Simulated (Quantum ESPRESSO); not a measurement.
# Nd2SO2: which magnetic order is lowest, part 2 of 2

A self-consistent run ends on one state, which hangs on the start. Several orders of Nd2SO2 are started in Quantum ESPRESSO and their energies compared.

Quantum ESPRESSO 7.5; PBE with U = 6 eV on Nd f (atomic projectors); plane waves with SSSP 1.3 efficiency PBE potentials, no spin-orbit coupling.

So far: Set-up; Run 1, typed as ferro ++.

## Step 3: Run 2 (antiferro +−)

The input, pw.in:

```
&CONTROL
  calculation = 'scf'
  prefix = 'pwscf'
  outdir = './tmp'
  pseudo_dir = './pseudo'
  disk_io = 'nowf'
/
&SYSTEM
  ibrav = 0
  nat = 5
  ntyp = 4
  ecutwfc = 55
  ecutrho = 440
  nbnd = 32
  occupations = 'smearing'
  smearing = 'fd'
  degauss = 0.00734986
  nspin = 2
  starting_magnetization(1) = 0.2143
  starting_magnetization(2) = -0.2143
  starting_magnetization(3) = 0
  starting_magnetization(4) = 0
/
&ELECTRONS
  conv_thr = 1d-08
  electron_maxstep = 150
  mixing_beta = 0.3
  diagonalization = 'paro'
/
ATOMIC_SPECIES
Nd1   144.2420 Nd.paw.z_14.atompaw.wentzcovitch.v1.2.upf
Nd2   144.2420 Nd.paw.z_14.atompaw.wentzcovitch.v1.2.upf
S      32.0600 s_pbe_v1.4.uspp.F.UPF
O      15.9990 O.pbe-n-kjpaw_psl.0.1.UPF
CELL_PARAMETERS bohr
   7.4568592878    0.0000000000    0.0000000000
  -3.7284296439    6.4578295756    0.0000000000
   0.0000000000    0.0000000000   12.8312403862
ATOMIC_POSITIONS crystal
Nd1     0.3333333333    0.6666666667    0.2900000000
Nd2     0.6666666667    0.3333333333    0.7100000000
S       0.0000000000    0.0000000000    0.0000000000
O       0.3333333333    0.6666666667    0.6400000000
O       0.6666666667    0.3333333333    0.3600000000
K_POINTS automatic
4 4 2 0 0 0
HUBBARD {atomic}
U Nd1-4f 6.0000
U Nd2-4f 6.0000
```

Launch:

```
$ OMP_NUM_THREADS=1 mpirun -n 2 pw.x -nk 2 -in pw.in > pw.out
```

The log of the run:

```text
     [... lines left out ...]
Program PWSCF v.7.5 starts
     [... lines left out ...]
     number of atoms/cell      =            5
     [... lines left out ...]
     number of electrons       =        46.00
     number of Kohn-Sham states=           32
     kinetic-energy cutoff     =      55.0000  Ry
     charge density cutoff     =     440.0000  Ry
     scf convergence threshold =      1.0E-08
     [... lines left out ...]
      6 Sym. Ops. (no inversion) found
     [... lines left out ...]
     number of k points=     8  Fermi-Dirac smearing, width (Ry)=  0.0073
     [... lines left out ...]
     iteration #150     ecut=    55.00 Ry     beta= 0.30
     [... lines left out ...]
     estimated scf accuracy    <       0.00192352 Ry
     total magnetization       =     0.33 Bohr mag/cell
     absolute magnetization    =     6.34 Bohr mag/cell
     [... lines left out ...]
     convergence NOT achieved after 150 iterations: stopping
[key lines of the parts left out:]
total energy              =   -1182.57676263 Ry
```

Wall time 30 min (2 MPI ranks of Arm Neoverse V1, shared host); peak memory 1.2 GiB.

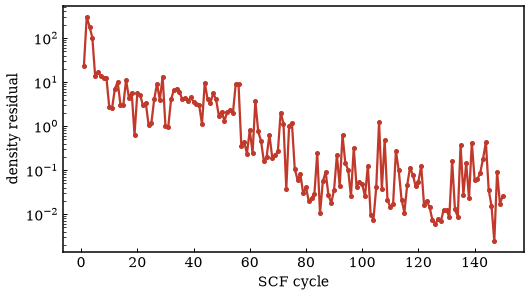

Residual by cycle in this run.

The run stopped without converging, so none of its numbers is a property of the system.

After 150 cycles the residual stands at 0.026, against 0.11 at cycle 76 and a least value of 0.0025. The cap of 150 cycles in the input ended the loop.

## Step 4: Start 3: no spin polarisation

The input, pw.in:

```
&CONTROL
  calculation = 'scf'
  prefix = 'pwscf'
  outdir = './tmp'
  pseudo_dir = './pseudo'
  disk_io = 'nowf'
/
&SYSTEM
  ibrav = 0
  nat = 5
  ntyp = 3
  ecutwfc = 55
  ecutrho = 440
  nbnd = 32
  occupations = 'smearing'
  smearing = 'fd'
  degauss = 0.00734986
/
&ELECTRONS
  conv_thr = 1d-08
  electron_maxstep = 150
  mixing_beta = 0.3
  diagonalization = 'paro'
/
ATOMIC_SPECIES
Nd    144.2420 Nd.paw.z_14.atompaw.wentzcovitch.v1.2.upf
S      32.0600 s_pbe_v1.4.uspp.F.UPF
O      15.9990 O.pbe-n-kjpaw_psl.0.1.UPF
CELL_PARAMETERS bohr
   7.4568592878    0.0000000000    0.0000000000
  -3.7284296439    6.4578295756    0.0000000000
   0.0000000000    0.0000000000   12.8312403862
ATOMIC_POSITIONS crystal
Nd      0.3333333333    0.6666666667    0.2900000000
Nd      0.6666666667    0.3333333333    0.7100000000
S       0.0000000000    0.0000000000    0.0000000000
O       0.3333333333    0.6666666667    0.6400000000
O       0.6666666667    0.3333333333    0.3600000000
K_POINTS automatic
4 4 2 0 0 0
HUBBARD {atomic}
U Nd-4f 6.0000
```

The log of the run:

```text
     [... lines left out ...]
Program PWSCF v.7.5 starts
     [... lines left out ...]
     number of atoms/cell      =            5
     [... lines left out ...]
     number of electrons       =        46.00
     number of Kohn-Sham states=           32
     kinetic-energy cutoff     =      55.0000  Ry
     charge density cutoff     =     440.0000  Ry
     scf convergence threshold =      1.0E-08
     [... lines left out ...]
     12 Sym. Ops., with inversion, found
     [... lines left out ...]
     number of k points=     8  Fermi-Dirac smearing, width (Ry)=  0.0073
     [... lines left out ...]
     iteration # 35     ecut=    55.00 Ry     beta= 0.30
     [... lines left out ...]
     Tr[ns(  1)] =   3.29793
     [... lines left out ...]
     Tr[ns(  2)] =   3.29793
     [... lines left out ...]
     the Fermi energy is    11.2640 ev
!    total energy              =   -1182.03708432 Ry
     estimated scf accuracy    <          6.3E-09 Ry
     smearing contrib. (-TS)   =      -0.04472693 Ry
     [... lines left out ...]
     convergence has been achieved in  35 iterations
```

Elapsed: 3.8 min, on 2 MPI ranks; peak memory 1.1 GiB; 7.6 min of CPU time.

Numbers from this step:

```yaml
smearing_term_ts: 0.6085 eV
final_state: non-magnetic (no spin polarisation)
```

## Step 5: Energies of the orders

An order is kept where moments of 0.15 μB or more survive with the typed signs; meshes match where a doubled cell samples the same k points as the first cell.

Orders:

| start | final state | typed order kept | energy over the lowest (meV a seeded atom) | largest site moment (μB) | net moment (μB a cell of the first run) | mesh matched | CPU time (s) |
| --- | --- | --- | --- | --- | --- | --- | --- |
| ferro ++ | ferromagnetic | yes | 0 | 2.978 | 6.001 | yes | 1084 |
| no spin polarisation | non-magnetic | - | 4459 | 0 | 0 | yes | 458.6 |

## Step 6: Occupations of the corrected shells in the lowest state

Occupations of the Hubbard shells:

| block | type | shell | spin | electrons | occupation numbers |
| --- | --- | --- | --- | --- | --- |
| 1 | Nd | 4f | up | 3.208 | 0.011 0.011 0.021 0.584 0.584 0.998 0.999 |
| 1 | Nd | 4f | down | 0.0779 | 0.009 0.009 0.009 0.009 0.011 0.011 0.021 |
| 2 | Nd | 4f | up | 3.208 | 0.011 0.011 0.021 0.584 0.584 0.998 0.999 |
| 2 | Nd | 4f | down | 0.0779 | 0.009 0.009 0.009 0.009 0.011 0.011 0.021 |

## Step 7: Summary of results

```json
{
 "state of the parallel start": "ferromagnetic (from ferro ++)",
 "largest site moment": "2.98 μB",
 "state without moments (under the same U)": "4459 meV a seeded atom higher"
}
```

What this shows: Under a U the spinless run pays the Hubbard penalty of a partly filled shell, so its energy overstates what forming the moments gains. No opposed start converged, so the orders are not ranked. Open 4f shells have many stationary orbital fillings, so the state need not be the lowest, and spin-only moments miss the orbital part. Energies are free energies at an electronic temperature of 1160 K, which lowers moments and differences where the moments are itinerant. Degenerate orbitals of a corrected shell are partly filled. Whether a state of lower symmetry lies under this one was not tested; under a U it often does.

[Logs and program files are shortened in this print: banners, set-up blocks, solver, clock and traceback lines can be left out without a mark of their own.]

[Logs are printed without paths, hosts, clocks, repeated set-up lines and the standing remarks that a program may print on its own settings, such as how far it seeks lower states.]

[Hosts, paths, dates, database ids (printed as entryN), source tags and the programs' standing remarks are cut or masked in the printed files.]

[Where a cell is said to come from a database of computed structures, the database is the Materials Project.]
